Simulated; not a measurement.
**7Li NMR of paramagnetic Li3MnPCO7**

Aim: the shifts that the unpaired electrons of Mn give to the NMR lines of 7Li, 31P and 13C in Li3MnPCO7 at 340 K.

Program: an electronic-structure code. Level of theory: DFT, PBEsol+U, plane-wave PAW, default files (PAW set soft_2), collinear spin, scalar-relativistic. Results are calculated unless marked as measured.

## (1) Starting point

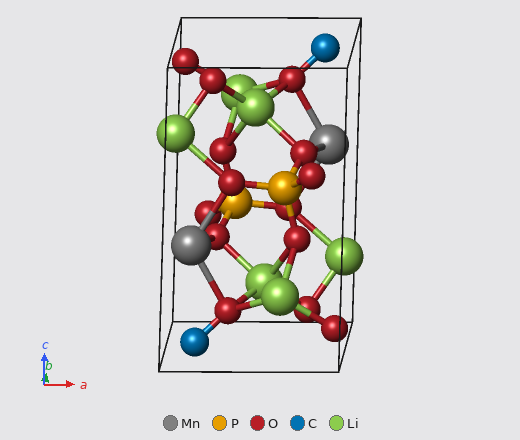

The cell as given, slightly off an axis (manganese grey, phosphorus orange, oxygen red, carbon blue, lithium green).

The cell is a computed entry of the Materials Project; it need not be the form that is stable at ambient conditions. The atoms were relaxed beforehand at this level of theory at fixed cell, with all moments parallel.

## (2) Saturated spin state

The hyperfine field is read from the state with all Mn moments parallel, which stands for the saturated paramagnet. A Hubbard U holds the open shell closer to the ion than the plain functional does, which changes how much spin reaches the ligands.

File input.yaml:

```yaml
crystal:
  lattice:
    - [5.194508, 0.0, 0.0]
    - [0.019642, 6.719945, 0.0]
    - [0.242614, 1.579357, 8.634493]
  atoms:
    - { symbol: Mn, position: [0.8574124429, 0.7479497099, 0.6258140887], spin: 5.0 }
    - { symbol: Mn, position: [0.1425875571, 0.2520502901, 0.3741859113], spin: 5.0 }
    - { symbol: P, position: [0.6541336107, 0.2477420504, 0.564462271] }
    - { symbol: P, position: [0.3458663893, 0.7522579496, 0.435537729] }
    - { symbol: O, position: [0.2342087453, 0.2880864788, 0.9105351477] }
    - { symbol: O, position: [0.0428524462, 0.8017211368, 0.888624344] }
    - { symbol: O, position: [0.6459916493, 0.7047186547, 0.8470586068] }
    - { symbol: O, position: [0.7423795777, 0.4175427036, 0.6512867103] }
    - { symbol: O, position: [0.8154596939, 0.0615816025, 0.6351273496] }
    - { symbol: O, position: [0.3609470506, 0.2044582698, 0.5889085861] }
    - { symbol: O, position: [0.2727015089, 0.6971554691, 0.6123604806] }
    - { symbol: O, position: [0.7272984911, 0.3028445309, 0.3876395194] }
    - { symbol: O, position: [0.6390529494, 0.7955417302, 0.4110914139] }
    - { symbol: O, position: [0.1845403061, 0.9384183975, 0.3648726504] }
    - { symbol: O, position: [0.2576204223, 0.5824572964, 0.3487132897] }
    - { symbol: O, position: [0.3540083507, 0.2952813453, 0.1529413932] }
    - { symbol: O, position: [0.9571475538, 0.1982788632, 0.111375656] }
    - { symbol: O, position: [0.7657912547, 0.7119135212, 0.0894648523] }
    - { symbol: C, position: [0.822993409, 0.7405031364, 0.944502117] }
    - { symbol: C, position: [0.177006591, 0.2594968636, 0.055497883] }
    - { symbol: Li, position: [0.4624742817, 0.4785101192, 0.7911787994] }
    - { symbol: Li, position: [0.3466676569, 0.8667901506, 0.7734096391] }
    - { symbol: Li, position: [0.0406997544, 0.223463925, 0.746634735] }
    - { symbol: Li, position: [0.9593002456, 0.776536075, 0.253365265] }
    - { symbol: Li, position: [0.6533323431, 0.1332098494, 0.2265903609] }
    - { symbol: Li, position: [0.5375257183, 0.5214898808, 0.2088212006] }
magnetization:
  spin_polarized: true
kpoints:
  mp_grid: { grid: [4, 3, 3] }
scf:
  lower_state_search: "off"
  occupations: { method: fermi_dirac, width: 0.02 }
hamiltonian:
  xc: pbesol
  hubbard: [{ species: Mn, l: d, u_eff: 3.9 }]
output:
  efg:
    contact_densities: true
    quadrupole_moments_barn: { Mn: 0.33, O: -0.02558, Li: -0.0401 }
  forces: false
  write_density: true
  write_potential: true
  elf: true
  volumetric_format: npy
```

The run is started by

```sh
$ dft run input.yaml --threads 4 --pin off --max-ram 16384MiB --backend cpu --events-out ev --progress --plain --runs-dir out
```

Numbers of over 12 decimals in the logs are rounded to 6 here.

Output:

```text
[a pick of lines, long numbers rounded; other set-up, energy and force rows are left out]
Functional definition: PBEsol
Crystal: 26 atoms, lattice volume = 301.403 Å³
Basis set: ecut = 420 eV, 5889 PW (Γ)
Symmetry: 2 space group operations
Magnetic group: BNS 2.4 (UNI 4), of the structure as read, at distance tolerance 6.7e-5 Å
k-points: 19 of 36
Functional: x = pbesol(κ = 0.804, μ = 0.123457), c = pbesol(β = 0.046)
SCF iter   1: F=—  HF=-18839.712706 eV  |F-HF|=—  |Δ(HF+E_count)|=         —  Δρ=3.39e-1 (↑9.94e-2 ↓3.39e-1)  dr2=8.12e2  dr2_m=4.86e1  M=1.361 μB ∫|m|=1.446 μB  β_m=0.30  ethr=3.10e-3  ⟨swp⟩=6.5  Hψ=17947  notcnv=0  defer=272
preconditioner: auto → Kerker (q_TF=auto, 2.429 Å⁻¹)  [metal: Δε(μ)=0.001 eV  Ē_g=15.428 eV  σ=0.020 eV  W_gap=0.01  n_scr=66 (ndim 8)  ℏωp=23.6 eV  f_vac=0.040  D(μ)=24.16/eV (n_scr^D=276)]
SCF iter   2: F=—  HF=-18807.514267 eV  |F-HF|=—  |Δ(HF+E_count)|=    3.22e1  Δρ=7.35e-2 (↑7.35e-2 ↓6.48e-2)  dr2=4.17e1  dr2_m=2.43e-1  M=10.000 μB ∫|m|=10.004 μB  β_m=0.30  ethr=3.10e-3  ⟨swp⟩=6.7  Hψ=12127  notcnv=0  defer=930
preconditioner: auto → Resta (q_TF=auto, 2.429 Å⁻¹)  ε∞=3.2  [insulator: Δε(μ)=2.869 eV  Ē_g=16.108 eV  σ=0.020 eV  W_gap=1.00  n_scr=66 (ndim 8)  ℏωp=23.6 eV  f_vac=0.027  D(μ)=0.00/eV (n_scr^D=0)  ε∞_Penn≈3.2]
SCF iter   3: F=—  HF=-18797.663671 eV  |F-HF|=—  |Δ(HF+E_count)|=    9.85e0  Δρ=3.71e-2 (↑3.51e-2 ↓3.71e-2)  dr2=1.21e1  dr2_m=6.96e-2  M=10.000 μB ∫|m|=10.005 μB  β_m=0.30  ethr=3.10e-3  ⟨swp⟩=5.1  Hψ=8497  notcnv=0  defer=840
SCF iter   4: F=—  HF=-18795.371413 eV  |F-HF|=—  |Δ(HF+E_count)|=    2.29e0  Δρ=2.16e-2 (↑1.67e-2 ↓2.16e-2)  dr2=3.40e0  dr2_m=1.18e-1  M=10.000 μB ∫|m|=10.005 μB  β_m=0.44  ethr=3.10e-3  ⟨swp⟩=3.6  Hψ=8178  notcnv=0  defer=821
SCF iter   5: F=—  HF=-18795.276185 eV  |F-HF|=—  |Δ(HF+E_count)|=   9.52e-2  Δρ=8.92e-3 (↑7.46e-3 ↓8.92e-3)  dr2=6.26e-1  dr2_m=4.59e-2  M=10.000 μB ∫|m|=10.014 μB  β_m=0.66  ethr=2.27e-3  ⟨swp⟩=3.2  Hψ=6966  notcnv=0  defer=819
SCF iter   6: F=—  HF=-18795.395284 eV  |F-HF|=—  |Δ(HF+E_count)|=   1.19e-1  Δρ=1.61e-3 (↑1.61e-3 ↓1.40e-3)  dr2=3.81e-2  dr2_m=2.13e-4  M=10.000 μB ∫|m|=10.017 μB  β_m=0.76  ethr=4.17e-4  ⟨swp⟩=4.3  Hψ=7239  notcnv=0  defer=819
SCF iter   7: F=—  HF=-18795.413551 eV  |F-HF|=—  |Δ(HF+E_count)|=   1.83e-2  Δρ=1.15e-3 (↑1.15e-3 ↓1.15e-3)  dr2=1.48e-2  dr2_m=1.30e-5  M=10.000 μB ∫|m|=10.015 μB  β_m=0.71  ethr=2.54e-5  ⟨swp⟩=4.2  Hψ=6818  notcnv=0  defer=819
SCF iter   8: F=—  HF=-18795.416719 eV  |F-HF|=—  |Δ(HF+E_count)|=   3.17e-3  Δρ=4.10e-4 (↑3.89e-4 ↓4.10e-4)  dr2=2.69e-3  dr2_m=7.69e-6  M=10.000 μB ∫|m|=10.015 μB  β_m=0.85  ethr=9.88e-6  ⟨swp⟩=3.2  Hψ=6179  notcnv=0  defer=820
SCF iter   9: F=—  HF=-18795.420004 eV  |F-HF|=—  |Δ(HF+E_count)|=   3.28e-3  Δρ=2.61e-4 (↑2.61e-4 ↓2.59e-4)  dr2=6.95e-4  dr2_m=3.67e-6  M=10.000 μB ∫|m|=10.015 μB  β_m=0.76  ethr=1.80e-6  ⟨swp⟩=3.4  Hψ=6771  notcnv=0  defer=820
SCF iter  10: F=—  HF=-18795.420320 eV  |F-HF|=—  |Δ(HF+E_count)|=   3.16e-4  Δρ=7.49e-5 (↑7.49e-5 ↓6.93e-5)  dr2=5.86e-5  dr2_m=3.64e-7  M=10.000 μB ∫|m|=10.015 μB  β_m=0.71  ethr=4.64e-7  ⟨swp⟩=2.6  Hψ=6033  notcnv=0  defer=819
SCF iter  11: F=—  HF=-18795.420333 eV  |F-HF|=—  |Δ(HF+E_count)|=   1.30e-5  Δρ=2.20e-5 (↑2.20e-5 ↓2.19e-5)  dr2=7.73e-6  dr2_m=8.16e-8  M=10.000 μB ∫|m|=10.015 μB  β_m=0.86  ethr=3.91e-8  ⟨swp⟩=2.3  Hψ=5895  notcnv=0  defer=819
SCF iter  12: F=—  HF=-18795.420356 eV  |F-HF|=—  |Δ(HF+E_count)|=   2.35e-5  Δρ=2.05e-5 (↑2.05e-5 ↓1.94e-5)  dr2=4.00e-6  dr2_m=1.16e-8  M=10.000 μB ∫|m|=10.015 μB  β_m=0.72  ethr=5.15e-9  ⟨swp⟩=2.8  Hψ=5866  notcnv=0  defer=819
SCF iter  13: F=—  HF=-18795.420358 eV  |F-HF|=—  |Δ(HF+E_count)|=   1.13e-6  Δρ=4.08e-6 (↑4.06e-6 ↓4.08e-6)  dr2=2.26e-7  dr2_m=1.10e-9  M=10.000 μB ∫|m|=10.015 μB  β_m=0.75  ethr=2.67e-9  ⟨swp⟩=2.1  Hψ=5577  notcnv=0  defer=819
SCF iter  14: F=-18795.420358 eV  HF=-18795.420358 eV  |F-HF|=2.66e-8  |Δ(HF+E_count)|=   3.38e-7  Δρ=2.59e-6 (↑2.59e-6 ↓1.24e-6)  dr2=3.06e-8  dr2_m=2.93e-9  M=10.000 μB ∫|m|=10.015 μB  ethr=6.67e-11  ⟨swp⟩=16.1  Hψ=23550  notcnv=0
SCF 1 converged in 14 iterations: F = -18795.420358 eV  dr2 = 3.06e-8
SCF converged after 14 iterations
Magnetization: 10.0000 μB (80.0000 up, 70.0000 down)
Absolute magnetization: 10.0149 μB (∫|ρ↑−ρ↓|, with the PAW one-centre terms)
Per-site moments (μB) at R_I (Å): [(4.202523, 0.880328), (4.202523, 0.880328), (0.0047647, 0.638447), (0.0047647, 0.638447), (0.00210754, 0.527771), (0.00870923, 0.523961), (0.014884, 0.546335), (0.015565, 0.642873), (0.023117, 0.638447), (0.014989, 0.640657), (0.015005, 0.646156), (0.015005, 0.646156), (0.014989, 0.640657), (0.023117, 0.638447), (0.015565, 0.642873), (0.014884, 0.546335), (0.00870923, 0.523961), (0.00210754, 0.527771), (0.00135954, 0.523961), (0.00135954, 0.523961), (0.00010412, 0.782604), (6.694126528272128e-5, 0.767514), (0.000277476, 0.780243), (0.000277476, 0.780243), (6.694126528264341e-5, 0.767514), (0.00010412, 0.782604)]
Free energy (F): -18795.420358 eV
Fermi energy:    5.516740 eV
--- PAW observables at the nuclei: V_zz in 10²¹ V/m², potentials from the cell's mean, atoms counted from 1 ---
  atom   1  Mn V_zz =    -1.314658   η = 0.3970   by run symmetry: allowed   C_q = -10.4901 MHz
[...]
atom   8  O  V_zz =    +8.913382   η = 0.0471   by run symmetry: allowed   C_q = -5.5131 MHz
            electrostatic potential = -618.474377 V   contact ρ = 2142.413806 e/Å³   contact ρ_s (e/Å³): all electrons +0.402979, valence +0.422532
  atom   9  O  V_zz =    +8.426728   η = 0.1828   by run symmetry: allowed   C_q = -5.2121 MHz
            electrostatic potential = -618.625077 V   contact ρ = 2142.595650 e/Å³   contact ρ_s (e/Å³): all electrons +0.464119, valence +0.498658
  atom  10  O  V_zz =    +8.370323   η = 0.3897   by run symmetry: allowed   C_q = -5.1772 MHz
            electrostatic potential = -618.330118 V   contact ρ = 2142.816076 e/Å³   contact ρ_s (e/Å³): all electrons +0.296990, valence +0.320426
  atom  11  O  V_zz =    +7.895720   η = 0.4967   by run symmetry: allowed   C_q = -4.8837 MHz
            electrostatic potential = -618.246512 V   contact ρ = 2142.669276 e/Å³   contact ρ_s (e/Å³): all electrons +0.243102, valence +0.268809
  atom  12  O  V_zz =    +7.895720   η = 0.4967   by run symmetry: allowed   C_q = -4.8837 MHz
            electrostatic potential = -618.246512 V   contact ρ = 2142.669276 e/Å³   contact ρ_s (e/Å³): all electrons +0.243102, valence +0.268809
  atom  13  O  V_zz =    +8.370323   η = 0.3897   by run symmetry: allowed   C_q = -5.1772 MHz
            electrostatic potential = -618.330118 V   contact ρ = 2142.816076 e/Å³   contact ρ_s (e/Å³): all electrons +0.296990, valence +0.320426
  atom  14  O  V_zz =    +8.426728   η = 0.1828   by run symmetry: allowed   C_q = -5.2121 MHz
            electrostatic potential = -618.625077 V   contact ρ = 2142.595650 e/Å³   contact ρ_s (e/Å³): all electrons +0.464119, valence +0.498658
  atom  15  O  V_zz =    +8.913382   η = 0.0471   by run symmetry: allowed   C_q = -5.5131 MHz
            electrostatic potential = -618.474377 V   contact ρ = 2142.413806 e/Å³   contact ρ_s (e/Å³): all electrons +0.402979, valence +0.422532
  atom  16  O  V_zz =   +12.180773   η = 0.4898   by run symmetry: allowed   C_q = -7.5341 MHz
            electrostatic potential = -618.243917 V   contact ρ = 2141.933916 e/Å³   contact ρ_s (e/Å³): all electrons +0.270445, valence +0.300217
  atom  17  O  V_zz =   -11.477161   η = 0.9577   by run symmetry: allowed   C_q = +7.0989 MHz
            electrostatic potential = -618.681996 V   contact ρ = 2142.368107 e/Å³   contact ρ_s (e/Å³): all electrons +0.105685, valence +0.125963
  atom  18  O  V_zz =   +11.843243   η = 0.9399   by run symmetry: allowed   C_q = -7.3253 MHz
            electrostatic potential = -618.556845 V   contact ρ = 2141.798948 e/Å³   contact ρ_s (e/Å³): all electrons +0.009736, valence +0.015180
  atom  19  C  V_zz =    +2.360245   η = 0.3766   by run symmetry: allowed
            electrostatic potential = -407.478696 V   contact ρ = 859.922741 e/Å³   contact ρ_s (e/Å³): all electrons +0.019294, valence +0.021895
  atom  20  C  V_zz =    +2.360245   η = 0.3766   by run symmetry: allowed
            electrostatic potential = -407.478696 V   contact ρ = 859.922741 e/Å³   contact ρ_s (e/Å³): all electrons +0.019294, valence +0.021895
  atom  21  Li V_zz =    -0.181382   η = 0.4681   by run symmetry: allowed   C_q = +0.1759 MHz
            electrostatic potential = -166.865245 V   contact ρ = 93.016460 e/Å³   contact ρ_s (e/Å³): all electrons +0.000494, valence +0.000482
  atom  22  Li V_zz =    +0.143060   η = 0.5244   by run symmetry: allowed   C_q = -0.1387 MHz
            electrostatic potential = -166.254337 V   contact ρ = 92.937812 e/Å³   contact ρ_s (e/Å³): all electrons -0.000853, valence -0.000907
  atom  23  Li V_zz =    -0.258437   η = 0.4089   by run symmetry: allowed   C_q = +0.2506 MHz
            electrostatic potential = -166.598693 V   contact ρ = 92.978441 e/Å³   contact ρ_s (e/Å³): all electrons +0.002089, valence +0.002096
  atom  24  Li V_zz =    -0.258437   η = 0.4089   by run symmetry: allowed   C_q = +0.2506 MHz
            electrostatic potential = -166.598693 V   contact ρ = 92.978441 e/Å³   contact ρ_s (e/Å³): all electrons +0.002089, valence +0.002096
  atom  25  Li V_zz =    +0.143060   η = 0.5244   by run symmetry: allowed   C_q = -0.1387 MHz
            electrostatic potential = -166.254337 V   contact ρ = 92.937812 e/Å³   contact ρ_s (e/Å³): all electrons -0.000853, valence -0.000907
  atom  26  Li V_zz =    -0.181382   η = 0.4681   by run symmetry: allowed   C_q = +0.1759 MHz
            electrostatic potential = -166.865245 V   contact ρ = 93.016460 e/Å³   contact ρ_s (e/Å³): all electrons +0.000494, valence +0.000482
--- Band table (eV; the first three rows and the last of 38) ---
  k-point 0 ↑: bands = ["-76.3095", "-76.3095", "-45.2180", "-45.2178", "-45.1910", "-45.1909", "-45.1564", "-45.1561", "-39.6558", "-39.6558", "-39.3425", "-39.3424", "-39.1163", "-39.1160", "-18.0978", "-18.0538", "-17.2172", "-17.0271", "-15.0832", "-15.0505", "-14.8783", "-14.8686", "-14.7220", "-14.6442", "-14.6356", "-14.5636", "-14.4306", "-14.3408", "-4.9542", "-4.5542", "-4.4519", "-4.2623", "-3.0392", "-2.8 [...]
  k-point 1 ↑: bands = ["-76.3095", "-76.3095", "-45.2180", "-45.2178", "-45.1910", "-45.1909", "-45.1564", "-45.1561", "-39.6558", "-39.6558", "-39.3425", "-39.3424", "-39.1163", "-39.1160", "-18.0962", "-18.0552", "-17.2183", "-17.0270", "-15.0732", "-15.0575", "-14.8810", "-14.8631", "-14.7273", "-14.6410", "-14.6355", "-14.5667", "-14.4318", "-14.3399", "-4.9158", "-4.5579", "-4.4510", "-4.3099", "-2.9841", "-2.9 [...]
  k-point 2 ↑: bands = ["-76.3095", "-76.3095", "-45.2180", "-45.2178", "-45.1910", "-45.1909", "-45.1564", "-45.1561", "-39.6558", "-39.6558", "-39.3425", "-39.3424", "-39.1163", "-39.1160", "-18.0871", "-18.0637", "-17.1674", "-17.0664", "-15.0756", "-15.0582", "-14.8800", "-14.8669", "-14.7142", "-14.6443", "-14.6282", "-14.5774", "-14.4254", "-14.3801", "-4.7819", "-4.5564", "-4.4103", "-4.2429", "-2.9957", "-2.8 [...]
  k-point 18 ↓: bands = ["-71.2988", "-71.2988", "-40.3055", "-40.3053", "-40.2669", "-40.2668", "-40.2174", "-40.2170", "-39.6556", "-39.6556", "-39.3419", "-39.3419", "-39.1160", "-39.1157", "-18.0535", "-18.0361", "-17.0665", "-16.9927", "-15.0553", "-15.0327", "-14.8808", "-14.8448", "-14.6701", "-14.6230", "-14.6031", "-14.5881", "-14.3297", "-14.3122", "-4.4398", "-4.3413", "-4.2581", "-4.2054", "-2.9171", "-2. [...]
Occupation matrices written to <dir>
```

Run time: 46 s. Hardware: 4 threads of Arm Neoverse V1, shared host; peak memory 1.8 GiB; 3 min of CPU time.

The cell holds 10.00 μB on 2 Mn, so S = 2.50. The contact field is B = (2μ₀/3) μB ρ_s, 7.769 T for 1 e/Å³, and A_iso = γB/(2πS) sums over all ions. The valence part leaves out the polarisation of the shells that the files keep in the core (H has none; for Li and Na most or all inner electrons count as valence):

```csv
site,atom,atoms in cell,links to Mn,field (T),valence part (T),A_iso (MHz)
Li(1),21,2,2 Mn through links of 87 to 90° (2) and 121° (1),0.00384,0.00374,0.0254
Li(2),22,2,2 Mn through links of 85 to 93° (2) and 97° (1),-0.00663,-0.00705,-0.0439
Li(3),23,2,"3 Mn through links of 97° (1), 111° (1) and 126° (1)",0.0162,0.0163,0.107
P,3,2,"4 Mn through links of 105° (1), 114° (1) and 140 to 145° (2)",2.45,2.39,16.9
C,19,2,1 Mn through links of 85° (1) and 103° (1),0.150,0.170,0.642
O(1),5,2,no Mn within 3.2 Å,0.0756,0.118,-0.175
O(2),6,2,bonded to 1 Mn at 2.61 Å,0.821,0.979,-1.90
O(3),7,2,bonded to 1 Mn at 2.18 Å,2.10,2.33,-4.85
O(4),8,2,bonded to 1 Mn at 2.27 Å,3.13,3.28,-7.23
O(5),9,2,bonded to 1 Mn at 2.13 Å,3.61,3.87,-8.33
O(6),10,2,bonded to 1 Mn at 2.20 Å,2.31,2.49,-5.33
O(7),11,2,bonded to 1 Mn at 2.19 Å,1.89,2.09,-4.36
```

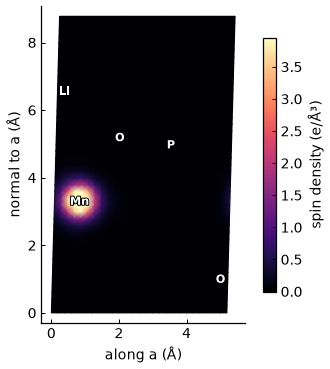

Spin density in the ac plane at fractional y = 0.223, with atoms of Mn and P and O and Li within 0.2 Å of it.

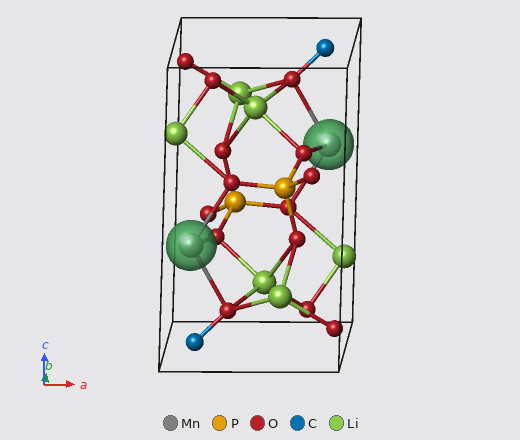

Surface of spin density = 0.61 e/Å³, which holds about 70 % of the integral of its size.

(Part 1 of 2 ends here.)

[Logs are printed without paths, hosts, clocks, repeated set-up lines and the standing remarks that a program may print on its own settings, such as how far it seeks lower states.]

[Hosts, paths, dates, database ids (printed as entryN), source tags and the programs' standing remarks are cut or masked in the printed files.]
